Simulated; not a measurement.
# Formation energy of Zn_Ti in TiO₂

Zn on a Ti site (Zn_Ti) in TiO₂ (I4₁/amd), in a supercell of 96 atoms. The energies are r²SCAN results of an electronic-structure code. Formation energies are given with chemical potentials of the pure elements. For Ti that is the Ti-rich limit. Other conditions shift all charge states alike, by an amount that depends on the compounds of Zn too. The solid line is the lowest formation energy, dotted lines continue each charge state, and the slope is the charge.

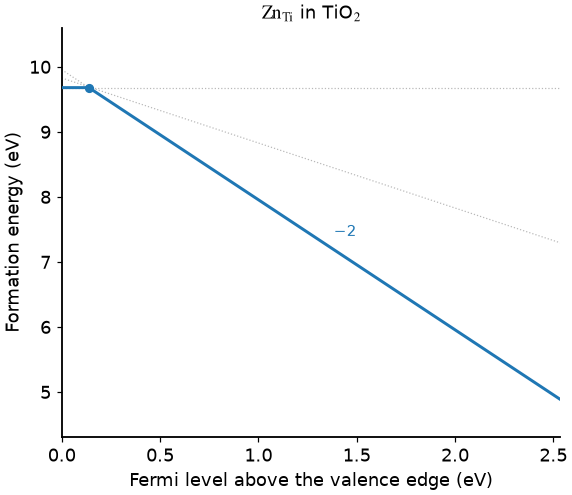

**Which charge state is the lowest with the Fermi level 2.0 eV above the valence edge, and what does the defect cost there?** −2, at 5.95 eV.

**Where is the level ε(0/−2)?** 0.14 eV above the valence edge, which is 2.40 eV below the conduction edge.

**Does it act as a donor or an acceptor when the Fermi level is in the middle of the gap?** As an acceptor: it is negatively charged.

Levels within about 0.2 eV of a band edge can't be told from shallow ones in a cell of 96 atoms. Charge states from 0 to −2 were run. The corrections for finite cell size reach 0.14 eV. The gap is 2.54 eV in r²SCAN, as a rule still less than the measured one. The chemical potential of Zn is that of the pure element; where a compound with the host's elements holds it more firmly, the true limit is lower, which raises all these energies alike and leaves the levels alone.

Unless a measurement is named, the values are calculated.

Measured cost of this study's runs, whether or not they are used above, all on 8 threads of Arm Neoverse V2, shared host:

| run | level | formula | atoms | charge | k-mesh | cutoff | runs | wall time |
| --- | --- | --- | --- | --- | --- | --- | --- | --- |
| relaxation of atoms | r2SCAN | Ti31ZnO64 | 96 | -2 | 1×1×1 | 500 eV | 1 | 4.2 min |
| relaxation of atoms | r2SCAN, spin-polarised | Ti31ZnO64 | 96 | -1 | 1×1×1 | 500 eV | 1 | 21 min |
| relaxation of atoms | r2SCAN | Ti31ZnO64 | 96 | 0 | 1×1×1 | 500 eV | 1 | 4.4 min |
| relaxation of atoms | r2SCAN, spin-polarised | Ti31ZnO64 | 96 | 0 | 1×1×1 | 500 eV | 1 | 28 min |
| relaxation of atoms | r2SCAN | TiO2 | 24 | 0 | 2×2×1 | 500 eV | 1 | 5 s |
| SCF and bands | r2SCAN | TiO2 | 6 | 0 | 10×10×10 | 500 eV | 2 | 6 to 6.1 s each |
| SCF, from a saved state | r2SCAN | Ti31ZnO64 | 96 | -2 | 2×2×2 | 500 eV | 1 | 2.2 min |
| SCF, from a saved state | r2SCAN | Ti31ZnO64 | 96 | 0 | 2×2×2 | 500 eV | 3 | 4.2 to 4.4 min each |
| SCF and fields at the nuclei, from a saved state | r2SCAN, spin-polarised | Ti31ZnO64 | 96 | -1 | 2×2×2 | 500 eV | 1 | 6.9 min |
| SCF and fields at the nuclei, from a saved state | r2SCAN, spin-polarised | Ti31ZnO64 | 96 | 0 | 2×2×2 | 500 eV | 1 | 7.1 min |
| SCF | r2SCAN | TiO2 | 24 | 0 | 4×4×2 | 500 eV | 1 | 2.7 s |
| place-levels (post-processing) | r2SCAN | Ti31ZnO64 | 96 | 0 | – | – | 1 | 0.42 s |

Each time is that of one step. Some steps read the files of earlier runs, which need not all be listed here.
